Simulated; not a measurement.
**C4H2F4: molecular dynamics (part 1 of 2)**

C4H2F4, SMILES FC1=CC(F)C1(F)F, computed with RKS BLYP-d3bjatm/6-31G*.

The geometry comes from this level: PBE0-D4/def2-TZVP. Figures and captions count atoms from 1; the log counts them from 0 in places.

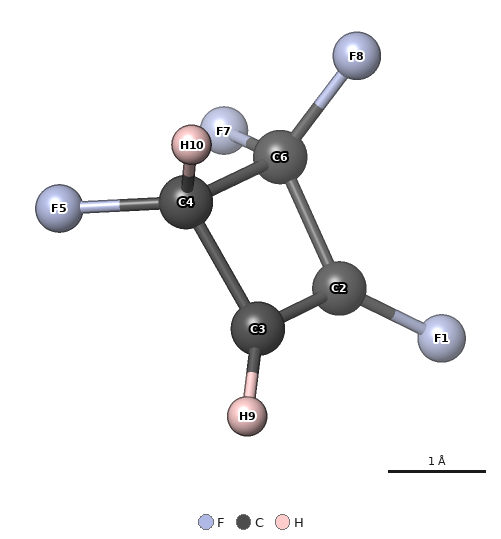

Figure 1. The structure as given in the input (ball-and-stick view, seen at a tilt; atoms are numbered from 1 in the order of the input). Bond lengths as drawn: C–C 1.33 to 1.56 Å, C–F 1.31 to 1.37 Å and C–H 1.08 to 1.09 Å.

Summary

```json
{"quantity": "outcome", "value": "finished"}
{"quantity": "mean temperature over the second half", "value": "344 K"}
{"quantity": "trajectory", "value": "50 steps, 25 fs"}
{"quantity": "ensemble", "value": "nvt_nose_hoover"}
{"quantity": "temperature in the input", "value": "700 K"}
{"quantity": "time step", "value": "0.5 fs"}
{"quantity": "potential energy (last step)", "value": "−15042.8481 eV"}
{"quantity": "mean-field energy (last step)", "value": "−15042.4363 eV"}
{"quantity": "dispersion energy (last step)", "value": "−0.4118 eV"}
{"quantity": "SCF solution under orbital rotations (last step)", "value": "stable"}
{"quantity": "largest force (length of the vector) (last step)", "value": "2.949 eV/Å"}
{"quantity": "dipole moment (last step)", "value": "2.27 D"}
{"quantity": "hardware", "value": "4 threads of Arm Neoverse V2, 23 GiB of memory available, shared host"}
{"quantity": "wall time", "value": "60 s (CPU time 3.8 min)"}
{"quantity": "peak memory", "value": "0.16 GiB"}
```

So short a trajectory is not equilibrated. The temperature stays far from the 700 K of the thermostat over the second half: the run isn't equilibrated.

Input file
```yaml
crystal:
  periodic: [false, false, false]
  atoms:
    - {symbol: F, position_ang: [-1.198720, -1.715282, 1.208711]}
    - {symbol: C, position_ang: [-0.568609, -0.716490, 0.648321]}
    - {symbol: C, position_ang: [-0.122521, 0.459835, 1.081912]}
    - {symbol: C, position_ang: [0.527809, 0.783273, -0.236165]}
    - {symbol: F, position_ang: [0.011559, 1.865601, -0.892441]}
    - {symbol: C, position_ang: [-0.022515, -0.583689, -0.739976]}
    - {symbol: F, position_ang: [-0.908308, -0.501141, -1.741194]}
    - {symbol: F, position_ang: [0.907600, -1.491159, -1.099591]}
    - {symbol: H, position_ang: [-0.161099, 0.990199, 2.021434]}
    - {symbol: H, position_ang: [1.617805, 0.857653, -0.248011]}
basis:
  gaussian: {orbitals: "6-31G*"}
hamiltonian: {xc: {name: BLYP}, dispersion: d3bjatm}
md: {timestep: 0.5 fs, n_steps: 50, ensemble: nvt_nose_hoover, temperature: 700, initial_velocities: maxwell_boltzmann, seed: 832}
```

Run as:
```bash
dft run in.yaml --threads 4 --pin off --events-out ev --progress --plain --max-ram 11315MiB
```

What the program printed
```
Functional definition: BLYP
  name "BLYP"
  cite "Becke, Phys. Rev. A 38, 3098 (1988) doi:10.1103/PhysRevA.38.3098"
  cite "Lee, Yang & Parr, Phys. Rev. B 37, 785 (1988) doi:10.1103/PhysRevB.37.785"
  parameter beta = 0.0042
  parameter a = 0.04918
  parameter b = 0.132
  parameter c = 0.2533
  parameter d = 0.349
  exchange = b88_x(beta = beta)
  correlation = lyp_c(a = a, b = b, c = c, d = d)
1244 factors; their error is unknown
mean field evaluation 1: about -15037.4472 eV, gradient 5.3e1 eV
mean field evaluation 2: about -15031.0247 eV, gradient 7.2e1 eV
mean field evaluation 4: about -15042.9020 eV, gradient 3.8e0 eV
mean field evaluation 8: about -15042.9279 eV, gradient 2.3e-1 eV
mean field evaluation 16: about -15042.7951 eV, gradient 7.2e-3 eV
mean field -15042.79510179 eV, -552.8125236182 hartree, gradient 1.7e-5 eV, S^2 0.000000; 0 other end points of the search recorded, 0 dependent functions left out
the calculation of the forces begins
reference -15042.79530624 eV, -552.8125311314 hartree; 31, 31 occupied and 93, 93 virtual orbitals, 1244 factors
md step     0: t =     0.00 fs  T =   700.0 K  F+E_penalty+E_count = -15043.21460856 eV  E_kin = 0.723856 eV  conserved = -15042.49075256 eV  (30 SCF iters)
these checks for a lower state are left out or cut short: starts, cluster_reference, orbital_swaps, neighbouring_geometries, increment
1244 factors; their error is unknown
mean field -15042.79324750 eV, -552.8124554742 hartree, gradient 1.3e-5 eV, S^2 0.000000; 0 other end points of the search recorded, 0 dependent functions left out
the calculation of the forces begins
reference -15042.79345274 eV, -552.8124630165 hartree; 31, 31 occupied and 93, 93 virtual orbitals, 1244 factors
md step     1: t =     0.50 fs  T =   698.7 K  F+E_penalty+E_count = -15043.21315304 eV  E_kin = 0.722466 eV  conserved = -15042.49068662 eV  (33 SCF iters)
[... from here on the SCF iterations and repeated set-up lines of each step are left out, up to the last step ...]
md step     2: t =     1.00 fs  T =   684.9 K  F+E_penalty+E_count = -15043.19879618 eV  E_kin = 0.708273 eV  conserved = -15042.49052375 eV  (33 SCF iters)
md step     3: t =     1.50 fs  T =   661.1 K  F+E_penalty+E_count = -15043.17393953 eV  E_kin = 0.683633 eV  conserved = -15042.49030724 eV  (34 SCF iters)
md step     4: t =     2.00 fs  T =   630.3 K  F+E_penalty+E_count = -15043.14186608 eV  E_kin = 0.651788 eV  conserved = -15042.49008238 eV  (34 SCF iters)
md step     5: t =     2.50 fs  T =   595.9 K  F+E_penalty+E_count = -15043.10603696 eV  E_kin = 0.616163 eV  conserved = -15042.48988372 eV  (33 SCF iters)
md step     6: t =     3.00 fs  T =   560.7 K  F+E_penalty+E_count = -15043.06954262 eV  E_kin = 0.579833 eV  conserved = -15042.48972960 eV  (33 SCF iters)
md step     7: t =     3.50 fs  T =   527.2 K  F+E_penalty+E_count = -15043.03478576 eV  E_kin = 0.545193 eV  conserved = -15042.48962735 eV  (34 SCF iters)
md step     8: t =     4.00 fs  T =   496.9 K  F+E_penalty+E_count = -15043.00335760 eV  E_kin = 0.513837 eV  conserved = -15042.48957595 eV  (33 SCF iters)
md step     9: t =     4.50 fs  T =   470.5 K  F+E_penalty+E_count = -15042.97604715 eV  E_kin = 0.486559 eV  conserved = -15042.48956973 eV  (34 SCF iters)
md step    10: t =     5.00 fs  T =   448.2 K  F+E_penalty+E_count = -15042.95293212 eV  E_kin = 0.463446 eV  conserved = -15042.48960073 eV  (33 SCF iters)
md step    11: t =     5.50 fs  T =   429.4 K  F+E_penalty+E_count = -15042.93353494 eV  E_kin = 0.444037 eV  conserved = -15042.48965298 eV  (34 SCF iters)
md step    12: t =     6.00 fs  T =   413.5 K  F+E_penalty+E_count = -15042.91707484 eV  E_kin = 0.427573 eV  conserved = -15042.48970364 eV  (34 SCF iters)
md step    13: t =     6.50 fs  T =   399.7 K  F+E_penalty+E_count = -15042.90281499 eV  E_kin = 0.413341 eV  conserved = -15042.48972862 eV  (33 SCF iters)
md step    14: t =     7.00 fs  T =   387.8 K  F+E_penalty+E_count = -15042.89044180 eV  E_kin = 0.401050 eV  conserved = -15042.48970785 eV  (33 SCF iters)
md step    15: t =     7.50 fs  T =   378.2 K  F+E_penalty+E_count = -15042.88034678 eV  E_kin = 0.391090 eV  conserved = -15042.48964042 eV  (33 SCF iters)
md step    16: t =     8.00 fs  T =   371.8 K  F+E_penalty+E_count = -15042.87361111 eV  E_kin = 0.384518 eV  conserved = -15042.48955176 eV  (33 SCF iters)
md step    17: t =     8.50 fs  T =   370.0 K  F+E_penalty+E_count = -15042.87158282 eV  E_kin = 0.382633 eV  conserved = -15042.48949181 eV  (34 SCF iters)
md step    18: t =     9.00 fs  T =   373.5 K  F+E_penalty+E_count = -15042.87513197 eV  E_kin = 0.386261 eV  conserved = -15042.48950632 eV  (53 SCF iters)
md step    19: t =     9.50 fs  T =   382.1 K  F+E_penalty+E_count = -15042.88395677 eV  E_kin = 0.395084 eV  conserved = -15042.48961163 eV  (34 SCF iters)
md step    20: t =    10.00 fs  T =   394.0 K  F+E_penalty+E_count = -15042.89635243 eV  E_kin = 0.407428 eV  conserved = -15042.48977898 eV  (33 SCF iters)
md step    21: t =    10.50 fs  T =   406.8 K  F+E_penalty+E_count = -15042.90964348 eV  E_kin = 0.420675 eV  conserved = -15042.48995130 eV  (33 SCF iters)
md step    22: t =    11.00 fs  T =   417.9 K  F+E_penalty+E_count = -15042.92105645 eV  E_kin = 0.432107 eV  conserved = -15042.49007314 eV  (34 SCF iters)
md step    23: t =    11.50 fs  T =   425.2 K  F+E_penalty+E_count = -15042.92857253 eV  E_kin = 0.439732 eV  conserved = -15042.49011719 eV  (33 SCF iters)
md step    24: t =    12.00 fs  T =   428.1 K  F+E_penalty+E_count = -15042.93136795 eV  E_kin = 0.442720 eV  conserved = -15042.49008847 eV  (34 SCF iters)
md step    25: t =    12.50 fs  T =   426.8 K  F+E_penalty+E_count = -15042.92975384 eV  E_kin = 0.441351 eV  conserved = -15042.49001559 eV  (34 SCF iters)
md step    26: t =    13.00 fs  T =   422.2 K  F+E_penalty+E_count = -15042.92477140 eV  E_kin = 0.436636 eV  conserved = -15042.48992867 eV  (34 SCF iters)
md step    27: t =    13.50 fs  T =   415.7 K  F+E_penalty+E_count = -15042.91771488 eV  E_kin = 0.429843 eV  conserved = -15042.48985212 eV  (34 SCF iters)
md step    28: t =    14.00 fs  T =   408.2 K  F+E_penalty+E_count = -15042.90974855 eV  E_kin = 0.422122 eV  conserved = -15042.48979885 eV  (34 SCF iters)
md step    29: t =    14.50 fs  T =   400.6 K  F+E_penalty+E_count = -15042.90168690 eV  E_kin = 0.414283 eV  conserved = -15042.48977381 eV  (33 SCF iters)
md step    30: t =    15.00 fs  T =   393.3 K  F+E_penalty+E_count = -15042.89390162 eV  E_kin = 0.406697 eV  conserved = -15042.48977686 eV  (33 SCF iters)
md step    31: t =    15.50 fs  T =   386.1 K  F+E_penalty+E_count = -15042.88630922 eV  E_kin = 0.399283 eV  conserved = -15042.48980689 eV  (34 SCF iters)
md step    32: t =    16.00 fs  T =   378.6 K  F+E_penalty+E_count = -15042.87840765 eV  E_kin = 0.391544 eV  conserved = -15042.48985758 eV  (34 SCF iters)
md step    33: t =    16.50 fs  T =   370.1 K  F+E_penalty+E_count = -15042.86939004 eV  E_kin = 0.382687 eV  conserved = -15042.48991490 eV  (34 SCF iters)
md step    34: t =    17.00 fs  T =   359.6 K  F+E_penalty+E_count = -15042.85837188 eV  E_kin = 0.371848 eV  conserved = -15042.48995727 eV  (34 SCF iters)
md step    35: t =    17.50 fs  T =   346.6 K  F+E_penalty+E_count = -15042.84474017 eV  E_kin = 0.358439 eV  conserved = -15042.48995746 eV  (34 SCF iters)
md step    36: t =    18.00 fs  T =   331.3 K  F+E_penalty+E_count = -15042.82856844 eV  E_kin = 0.342555 eV  conserved = -15042.48989368 eV  (33 SCF iters)
md step    37: t =    18.50 fs  T =   314.5 K  F+E_penalty+E_count = -15042.81093265 eV  E_kin = 0.325270 eV  conserved = -15042.48976444 eV  (34 SCF iters)
md step    38: t =    19.00 fs  T =   298.5 K  F+E_penalty+E_count = -15042.79390665 eV  E_kin = 0.308628 eV  conserved = -15042.48959929 eV  (34 SCF iters)
md step    39: t =    19.50 fs  T =   285.4 K  F+E_penalty+E_count = -15042.78008530 eV  E_kin = 0.295170 eV  conserved = -15042.48945405 eV  (34 SCF iters)
md step    40: t =    20.00 fs  T =   277.6 K  F+E_penalty+E_count = -15042.77172340 eV  E_kin = 0.287095 eV  conserved = -15042.48938627 eV  (34 SCF iters)
md step    41: t =    20.50 fs  T =   276.0 K  F+E_penalty+E_count = -15042.76986954 eV  E_kin = 0.285430 eV  conserved = -15042.48942179 eV  (34 SCF iters)
md step    42: t =    21.00 fs  T =   280.1 K  F+E_penalty+E_count = -15042.77397860 eV  E_kin = 0.289656 eV  conserved = -15042.48953861 eV  (34 SCF iters)
md step    43: t =    21.50 fs  T =   288.2 K  F+E_penalty+E_count = -15042.78223684 eV  E_kin = 0.298020 eV  conserved = -15042.48968143 eV  (34 SCF iters)
md step    44: t =    22.00 fs  T =   298.2 K  F+E_penalty+E_count = -15042.79239391 eV  E_kin = 0.308329 eV  conserved = -15042.48979435 eV  (34 SCF iters)
md step    45: t =    22.50 fs  T =   308.3 K  F+E_penalty+E_count = -15042.80262164 eV  E_kin = 0.318787 eV  conserved = -15042.48984761 eV  (34 SCF iters)
md step    46: t =    23.00 fs  T =   317.6 K  F+E_penalty+E_count = -15042.81199773 eV  E_kin = 0.328471 eV  conserved = -15042.48984209 eV  (34 SCF iters)
md step    47: t =    23.50 fs  T =   326.2 K  F+E_penalty+E_count = -15042.82051898 eV  E_kin = 0.337355 eV  conserved = -15042.48979918 eV  (34 SCF iters)
md step    48: t =    24.00 fs  T =   334.6 K  F+E_penalty+E_count = -15042.82879680 eV  E_kin = 0.346026 eV  conserved = -15042.48974469 eV  (34 SCF iters)
md step    49: t =    24.50 fs  T =   343.6 K  F+E_penalty+E_count = -15042.83766475 eV  E_kin = 0.355296 eV  conserved = -15042.48969900 eV  (34 SCF iters)
these checks for a lower state are left out or cut short: starts, cluster_reference, orbital_swaps, neighbouring_geometries, increment
1244 factors; their error is unknown
mean field -15042.43606840 eV, -552.7993293843 hartree, gradient 1.3e-5 eV, S^2 0.000000; 0 other end points of the search recorded, 0 dependent functions left out
the calculation of the forces begins
reference -15042.43627542 eV, -552.7993369922 hartree; 31, 31 occupied and 93, 93 virtual orbitals, 1244 factors
1244 factors; their error is unknown
mean field evaluation 416: about -15042.4360 eV, gradient 1.1e-1 eV
mean field -15042.43606840 eV, -552.7993293843 hartree, gradient 1.3e-5 eV, S^2 0.000000; 1 other end points of the search recorded, 0 dependent functions left out
the calculation of the forces begins
reference -15042.43627542 eV, -552.7993369922 hartree; 31, 31 occupied and 93, 93 virtual orbitals, 1244 factors
md step    50: t =    25.00 fs  T =   353.8 K  F+E_penalty+E_count = -15042.84784971 eV  E_kin = 0.365882 eV  conserved = -15042.48967514 eV  (55 SCF iters)
```

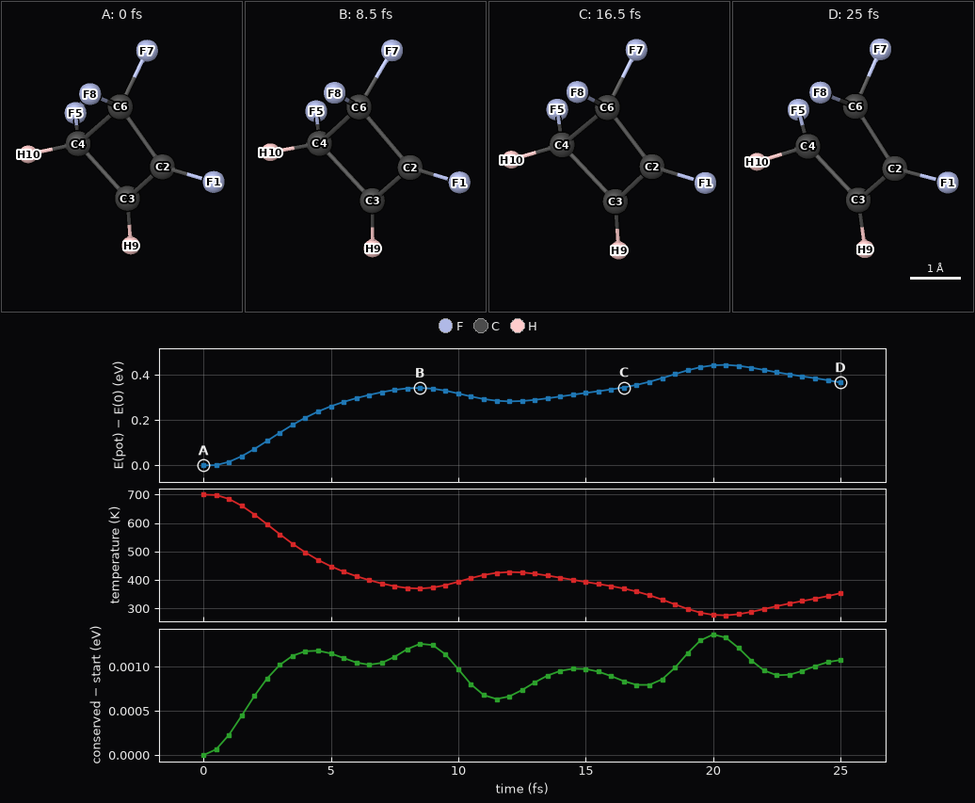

Figure 2. Frames of the molecular dynamics (ball-and-stick, seen at a tilt) above the curves, on which the letters mark them. The trajectory kept here has 51 frames over 25 fs. The temperature starts at 700 K, ranges from 276 to 700 K and averages 344 K over the second half. The potential energy ends 0.367 eV above its first value. The conserved quantity stays within 0.0014 eV. After an unweighted best fit of the last frame on the first, the root-mean-square displacement is 0.11 Å, and F5 has moved furthest (0.21 Å).

```
Total energy: -15042.84805673 eV, -552.8144696761 hartree
Atom 0 at    -1.210522    -1.843086     1.240197 Å, force     0.896989     1.637575    -0.324545 eV/Å
Atom 1 at    -0.583582    -0.731927     0.691577 Å, force    -0.289698    -0.206907     0.137763 eV/Å
Atom 2 at    -0.131504     0.501443     1.119396 Å, force    -1.216964    -1.271156     0.164600 eV/Å
Atom 3 at     0.522285     0.894717    -0.186180 Å, force     0.729472    -1.016641    -1.012283 eV/Å
Atom 4 at     0.105524     2.002783    -0.989450 Å, force    -0.106628    -1.008577     1.140622 eV/Å
Atom 5 at    -0.096660    -0.624366    -0.725549 Å, force     2.718953     1.119335    -0.228094 eV/Å
Atom 6 at    -0.952706    -0.534198    -1.752006 Å, force    -0.544235    -0.058364    -0.171921 eV/Å
Atom 7 at     0.935119    -1.531264    -1.127667 Å, force    -1.188318     0.716589     0.655714 eV/Å
Atom 8 at    -0.196251     0.931288     2.116795 Å, force     0.087213     0.322323    -0.030908 eV/Å
Atom 9 at     1.657289     0.963680    -0.105042 Å, force    -1.086784    -0.234178    -0.330949 eV/Å
Dipole moment:     0.087378     0.108264     0.451806 e Å
```

Trajectory as extended XYZ (Å, eV, eV/Å), 20 of the 51 frames kept, from step=0 to step=50
```
10
Properties=species:S:1:pos:R:3:forces:R:3 step=0 time_fs=0.0 energy=-15043.21461 temperature=700.0
F    -1.1987   -1.7153    1.2087   -0.7168  -1.1213   0.6338
C    -0.5686   -0.7165    0.6483   -0.0224  -0.1026  -0.2916
C    -0.1225    0.4598    1.0819    0.1980   0.6989   0.6770
C     0.5278    0.7833   -0.2362    0.5461   0.0107   0.1753
F     0.0116    1.8656   -0.8924   -0.4402   0.9053  -0.6152
C    -0.0225   -0.5837   -0.7400    0.0713   0.1473   0.3822
F    -0.9083   -0.5011   -1.7412   -0.9633   0.1972  -1.0024
F     0.9076   -1.4912   -1.0996    0.9551  -0.8950  -0.2753
H    -0.1611    0.9902    2.0214   -0.0127   0.1792   0.2933
H     1.6178    0.8577   -0.2480    0.3848  -0.0197   0.0230
```
